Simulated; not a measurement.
# C₃H₆ClIn: one molecule under many settings, part 2 of 2

Gaussian basis; the settings change from run to run. Earlier steps stand in the parts before.

## (8) BHLYP/def2-TZVPP

Options: D4 dispersion.

Contents of in.yaml:

```yaml
crystal:
  periodic: [false, false, false]
  atoms:
    - {symbol: C, position_ang: [0.528148, 1.479967, 1.098887]}
    - {symbol: C, position_ang: [-0.307219, 0.492503, 0.781967]}
    - {symbol: C, position_ang: [0.084096, -0.896264, 0.443561]}
    - {symbol: In, position_ang: [-0.012905, -0.979323, -1.711205]}
    - {symbol: Cl, position_ang: [-2.257425, -0.848512, -2.414369]}
    - {symbol: H, position_ang: [1.600038, 1.319669, 1.169207]}
    - {symbol: H, position_ang: [0.163478, 2.477388, 1.310706]}
    - {symbol: H, position_ang: [-1.372399, 0.710269, 0.726955]}
    - {symbol: H, position_ang: [-0.620570, -1.633557, 0.829734]}
    - {symbol: H, position_ang: [1.094934, -1.139936, 0.772070]}
    - {symbol: H, position_ang: [1.099805, -0.982213, -3.007512]}
basis:
  gaussian: {orbitals: def2-TZVPP}
hamiltonian: {xc: {name: BHLYP}, dispersion: d4}
output: {forces: true}
```

Run with:

```
dft run in.yaml --threads 4 --pin off --events-out ev --progress --plain --max-ram 10444MiB
```

What it wrote:

```text
Functional definition: BHLYP
  name "BHLYP"
  cite "Becke, J. Chem. Phys. 98, 1372 (1993) doi:10.1063/1.464304"
  cite "Becke, Phys. Rev. A 38, 3098 (1988) doi:10.1103/PhysRevA.38.3098"
  cite "Lee, Yang & Parr, Phys. Rev. B 37, 785 (1988) doi:10.1103/PhysRevB.37.785"
  parameter a = 0.5
  exchange = (1 - a)*b88_x + a*exact_x
  correlation = lyp_c
1886 factors; their error is unknown
mean field evaluation 1: about -20895.9562 eV, gradient 5.4e1 eV
mean field evaluation 2: about -20895.2340 eV, gradient 5.5e1 eV
mean field evaluation 4: about -20903.1256 eV, gradient 2.9e0 eV
mean field evaluation 8: about -20903.1452 eV, gradient 4.3e-2 eV
mean field evaluation 16: about -20903.3181 eV, gradient 8.8e-4 eV
mean field -20903.31814407 eV, -768.1827730167 hartree, gradient 2.4e-5 eV, S^2 0.000000; 0 other end points of the search recorded, 0 dependent functions left out
the calculation of the forces begins
reference -20903.31835684 eV, -768.1827808358 hartree; 31, 31 occupied and 238, 238 virtual orbitals, 1886 factors
Total energy: -20903.65931770 eV, -768.1953109162 hartree
Atom 0 at     0.528148     1.479967     1.098887 Å, force    -0.148760    -0.159290    -0.050810 eV/Å
Atom 1 at    -0.307219     0.492503     0.781967 Å, force     0.031630     0.437724     0.166092 eV/Å
Atom 2 at     0.084096    -0.896264     0.443561 Å, force     0.089810    -0.244070     0.135182 eV/Å
Atom 3 at    -0.012905    -0.979323    -1.711205 Å, force     0.087536    -0.006112    -0.075061 eV/Å
Atom 4 at    -2.257425    -0.848512    -2.414369 Å, force    -0.055582     0.002100    -0.017772 eV/Å
Atom 5 at     1.600038     1.319669     1.169207 Å, force    -0.350222     0.048610    -0.019351 eV/Å
Atom 6 at     0.163478     2.477388     1.310706 Å, force     0.119713    -0.323204    -0.075727 eV/Å
Atom 7 at    -1.372399     0.710269     0.726955 Å, force     0.358416    -0.063113     0.023718 eV/Å
Atom 8 at    -0.620570    -1.633557     0.829734 Å, force     0.228336     0.236773    -0.078441 eV/Å
Atom 9 at     1.094934    -1.139936     0.772070 Å, force    -0.325222     0.076157    -0.064420 eV/Å
Atom 10 at     1.099805    -0.982213    -3.007512 Å, force    -0.035655    -0.005576     0.056590 eV/Å
Dipole moment:     0.588624    -0.125712     0.308039 e Å
```

Wall time 7 s (4 threads of Arm Neoverse V1, shared host); peak memory 0.94 GiB.

Largest force 0.469 eV/Å, dipole 3.25 D.

## (9) HSE06/x2c-TZVPPall

Options: D4 dispersion.

in.yaml: that of step 8 with these lines changed.

```diff
@@ -15,4 +15,4 @@
 basis:
-  gaussian: {orbitals: def2-TZVPP}
-hamiltonian: {xc: {name: BHLYP}, dispersion: d4}
+  gaussian: {orbitals: x2c-TZVPPall}
+hamiltonian: {xc: {name: HSE06}, dispersion: d4}
 output: {forces: true}
```

Same command.

What it wrote:

```text
Functional definition: HSE06
  name "HSE06"
  cite "Heyd, Scuseria & Ernzerhof, J. Chem. Phys. 118, 8207 (2003) doi:10.1063/1.1564060"
  cite "Krukau, Vydrov, Izmaylov & Scuseria, J. Chem. Phys. 125, 224106 (2006) doi:10.1063/1.2404663"
  cite "Heyd & Scuseria, J. Chem. Phys. 120, 7274 (2004) doi:10.1063/1.1668634"
  cite "Ernzerhof & Perdew, J. Chem. Phys. 109, 3313 (1998) doi:10.1063/1.476928"
  cite "Perdew, Burke & Ernzerhof, Phys. Rev. Lett. 77, 3865 (1996) doi:10.1103/PhysRevLett.77.3865"
  parent pbe
  parameter a = 0.25
  parameter omega = 0.11/bohr
  # The whole range is PBE's own exchange, as in plane waves. The composition of these papers is wPBEh.
  exchange = pbe_x - a*pbe_x_sr(omega) + a*exact_x_sr(omega)
  correlation = pbe_c
1880 factors; their error is unknown
122 factors; integrals over basis functions are off by at most 4.8e-7 eV
mean field evaluation 1: about -175776.7565 eV, gradient 6.6e1 eV
mean field evaluation 2: about -175741.1296 eV, gradient 1.2e2 eV
mean field evaluation 4: about -175787.4904 eV, gradient 8.0e0 eV
mean field evaluation 8: about -175787.6344 eV, gradient 1.1e-1 eV
mean field evaluation 16: about -175788.0423 eV, gradient 8.7e-3 eV
mean field -175788.04234236 eV, -6460.0914026671 hartree, gradient 9.6e-6 eV, S^2 0.000000; 0 other end points of the search recorded, 0 dependent functions left out
the calculation of the forces begins
reference -175788.04239097 eV, -6460.0914044533 hartree; 45, 45 occupied and 234, 234 virtual orbitals, 1880 factors
Total energy: -175788.24686182 eV, -6460.0989186187 hartree
Relativity: scalar
Atom 0 at     0.528148     1.479967     1.098887 Å, force     0.020433     0.029840     0.008801 eV/Å
Atom 1 at    -0.307219     0.492503     0.781967 Å, force    -0.019735    -0.015196    -0.011521 eV/Å
Atom 2 at     0.084096    -0.896264     0.443561 Å, force     0.005913    -0.009269     0.065683 eV/Å
Atom 3 at    -0.012905    -0.979323    -1.711205 Å, force     0.005987    -0.003342    -0.008305 eV/Å
Atom 4 at    -2.257425    -0.848512    -2.414369 Å, force    -0.033779     0.002388    -0.010561 eV/Å
Atom 5 at     1.600038     1.319669     1.169207 Å, force    -0.027111     0.002518    -0.002008 eV/Å
Atom 6 at     0.163478     2.477388     1.310706 Å, force     0.008635    -0.021959    -0.004639 eV/Å
Atom 7 at    -1.372399     0.710269     0.726955 Å, force     0.025095    -0.005498     0.001431 eV/Å
Atom 8 at    -0.620570    -1.633557     0.829734 Å, force     0.015444     0.014022    -0.010979 eV/Å
Atom 9 at     1.094934    -1.139936     0.772070 Å, force    -0.022859     0.005301    -0.008005 eV/Å
Atom 10 at     1.099805    -0.982213    -3.007512 Å, force     0.021976     0.001195    -0.019896 eV/Å
Dipole moment:     0.555436    -0.117443     0.298501 e Å
```

Wall time 11 s (4 threads of Arm Neoverse V1, shared host); peak memory 1.2 GiB.

Largest force 0.067 eV/Å, dipole 3.08 D.

## (10) B97M-V/x2c-TZVPPall

in.yaml: that of step 9 with these lines changed.

```diff
@@ -16,3 +16,3 @@
   gaussian: {orbitals: x2c-TZVPPall}
-hamiltonian: {xc: {name: HSE06}, dispersion: d4}
+hamiltonian: {xc: {name: B97M-V}}
 output: {forces: true}
```

Same command.

What it wrote:

```text
Functional definition: B97M-V
  name "B97M-V"
  cite "Mardirossian & Head-Gordon, J. Chem. Phys. 142, 074111 (2015) doi:10.1063/1.4907719"
  cite "Becke, J. Chem. Phys. 107, 8554 (1997) doi:10.1063/1.475007"
  cite "Vydrov & Van Voorhis, J. Chem. Phys. 133, 244103 (2010) doi:10.1063/1.3521275"
  # Of w^i u^j: cxij and so on, Table III.
  parameter cx00 = 1.000
  parameter cx01 = 1.308
  parameter cx02 = 1.901
  parameter cx10 = 0.416
  parameter cx11 = 3.070
  parameter css00 = 1.000
  parameter css02 = -1.855
  parameter css10 = -5.668
  parameter css32 = -20.497
  parameter css42 = -20.364
  parameter cos00 = 1.000
  parameter cos01 = 1.573
  parameter cos03 = -6.298
  parameter cos10 = 2.535
  parameter cos32 = -6.427
  parameter b = 6.0
  parameter c = 0.01
  gx(w, u) = cx00 + cx01*u + cx02*u^2 + (cx10 + cx11*u)*w
  gss(w, u) = css00 + css02*u^2 + css10*w + (css32*w^3 + css42*w^4)*u^2
  gos(w, u) = cos00 + cos01*u + cos03*u^3 + cos10*w + cos32*w^3*u^2
  exchange = spin_sum(e_x_unif_s*gx(b97_w, b97_u_x))
  correlation = spin_sum(e_c_pw_mod_same_spin*gss(b97_w, b97_u_same))
      + integral(e_c_pw_mod_opposite_spin*gos(b97_w_opposite, b97_u_opposite)) + vv10(b, c)
1744 factors; their error is unknown
mean field evaluation 1: about -175761.8140 eV, gradient 6.8e1 eV
mean field evaluation 2: about -175708.5004 eV, gradient 1.3e2 eV
mean field evaluation 4: about -175773.9234 eV, gradient 9.9e0 eV
mean field evaluation 8: about -175774.1553 eV, gradient 1.3e-1 eV
mean field evaluation 16: about -175774.1320 eV, gradient 8.2e-4 eV
mean field -175774.13194768 eV, -6459.5802050914 hartree, gradient 5.1e-5 eV, S^2 0.000000; 0 other end points of the search recorded, 0 dependent functions left out
the calculation of the forces begins
reference -175774.13201851 eV, -6459.5802076944 hartree; 45, 45 occupied and 234, 234 virtual orbitals, 1744 factors
Total energy: -175774.13201851 eV, -6459.5802076944 hartree
Relativity: scalar
Atom 0 at     0.528148     1.479967     1.098887 Å, force     0.053972     0.126026     0.021455 eV/Å
Atom 1 at    -0.307219     0.492503     0.781967 Å, force    -0.081360    -0.049348    -0.020986 eV/Å
Atom 2 at     0.084096    -0.896264     0.443561 Å, force    -0.007110    -0.018507     0.352995 eV/Å
Atom 3 at    -0.012905    -0.979323    -1.711205 Å, force    -0.071515    -0.027165     0.022567 eV/Å
Atom 4 at    -2.257425    -0.848512    -2.414369 Å, force    -0.136948     0.017202    -0.037721 eV/Å
Atom 5 at     1.600038     1.319669     1.169207 Å, force    -0.214626     0.032084    -0.008560 eV/Å
Atom 6 at     0.163478     2.477388     1.310706 Å, force     0.100361    -0.212056    -0.045177 eV/Å
Atom 7 at    -1.372399     0.710269     0.726955 Å, force     0.201742    -0.054253     0.001506 eV/Å
Atom 8 at    -0.620570    -1.633557     0.829734 Å, force     0.135599     0.122116    -0.048692 eV/Å
Atom 9 at     1.094934    -1.139936     0.772070 Å, force    -0.171208     0.048506    -0.023715 eV/Å
Atom 10 at     1.099805    -0.982213    -3.007512 Å, force     0.191092     0.015396    -0.213673 eV/Å
Dipole moment:     0.524934    -0.119733     0.310450 e Å
```

Wall time 19 s (4 threads of Arm Neoverse V1, shared host); peak memory 0.55 GiB.

Largest force 0.354 eV/Å, dipole 2.99 D.

## (11) The runs in one table

| level | charge | multiplicity | geometry | functions | energy (eV) | time |
| --- | --- | --- | --- | --- | --- | --- |
| wPBEh/def2-SVPD | 0 | 1 | shaken | 167 | -20891.064 | 3.3 s |
| CAM-B3LYP/def2-TZVP | 0 | 1 | relaxed | 216 | -20905.576 | 5.5 s |
| r2SCAN/def2-mTZVPP | 0 | 1 | scaled | 150 | -20903.947 | 13 s |
| wB97/def2-TZVPP | 0 | 1 | relaxed | 269 | -20907.751 | 11 s |
| r2SCAN50/def2-mTZVPP | 0 | 1 | shaken | 150 | -20896.271 | 4 s |
| BHLYP/STO-3G | 1 | 2 | relaxed | 57 | -170247.855 | 1.9 s |
| BHLYP/def2-TZVPP | 0 | 1 | relaxed | 269 | -20903.659 | 7 s |
| HSE06/x2c-TZVPPall | 0 | 1 | relaxed | 279 | -175788.247 | 11 s |
| B97M-V/x2c-TZVPPall | 0 | 1 | relaxed | 279 | -175774.132 | 19 s |

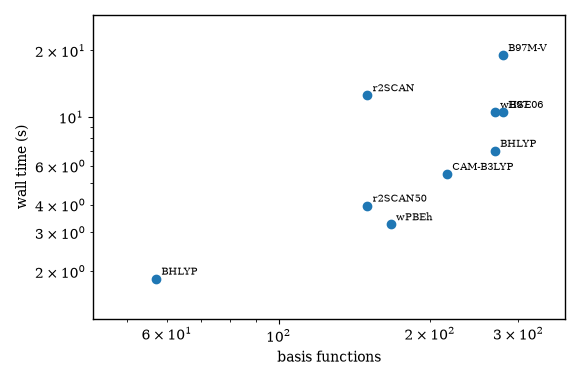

Wall time against the number of basis functions (shared host).

## (12) Summary of results

This closing draws on all 2 parts.

| quantity | value |
| --- | --- |
| runs | 9 |
| quickest | BHLYP/STO-3G, 1.9 s |
| slowest | B97M-V/x2c-TZVPPall, 19 s |
| spread of total energies, same state and geometry | 154884.6 eV |
| dipole, same state and geometry | 2.99 to 3.25 D |

In words: B97M-V/x2c-TZVPPall took 10 times as long as BHLYP/STO-3G. The jobs differ in tasks and options as well as level. Total energies at one charge and spin differ by 154885 eV between levels, so only differences within one level mean anything. Some of these runs are scalar-relativistic and others not, which shifts the totals of all-electron atoms past neon by eV; core potentials, where a basis has them, take the core out of the total altogether. At the PBE0-D4/def2-TZVP geometry and in the same state, runs without warnings or point charges leave forces up to 0.62 eV/Å (wB97/def2-TZVPP), against 8.6 eV/Å where the atoms were moved. At that geometry and state the dipole changes by 9 % between the lowest and highest value.
